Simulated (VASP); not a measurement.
# Counting the atoms in a cell of Ni₃Si

Ni₃Si in the cubic space group Pm3̄m, with a = 3.455 Å. Cell and atoms were relaxed with AM05 in VASP.

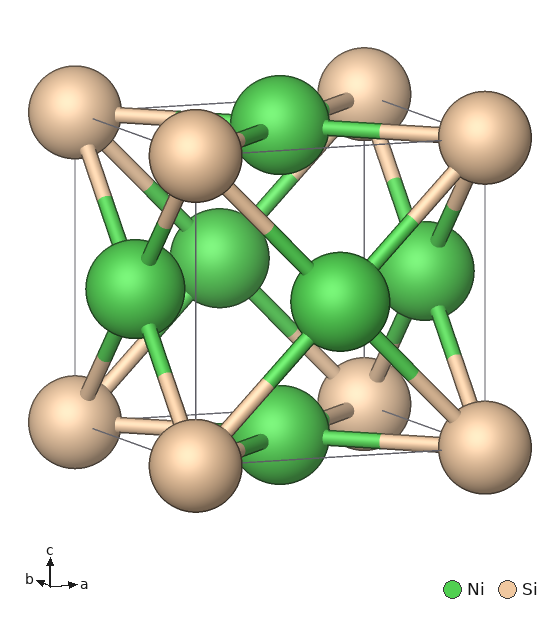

An atom on a face belongs half to this cell, one on an edge a quarter and one at a corner an eighth, since the neighbouring cells share it. That gives:

| element | place | drawn | share of each | atoms |
| --- | --- | --- | --- | --- |
| Ni | on a face | 6 | 1/2 | 3 |
| Si | at a corner | 8 | 1/8 | 1 |

So the cell holds 3 Ni and 1 Si, which is one formula unit of Ni₃Si.

Its volume is 41.25 Å³ and the atoms in it weigh 204.17 u, so the density is 204.17 × 1.6605 / 41.25 = 8.22 g/cm³.

The structure is taken as given: this run doesn't tell whether it is the form that the compound takes at room conditions.

Run time: 30 s on 8 MPI ranks of Intel Xeon 6975P-C (Granite Rapids), shared host (VASP, cell relaxation, AM05, spin-polarised, SiNi3, 4 atoms, k-mesh 10×10×10, cutoff 450 eV).
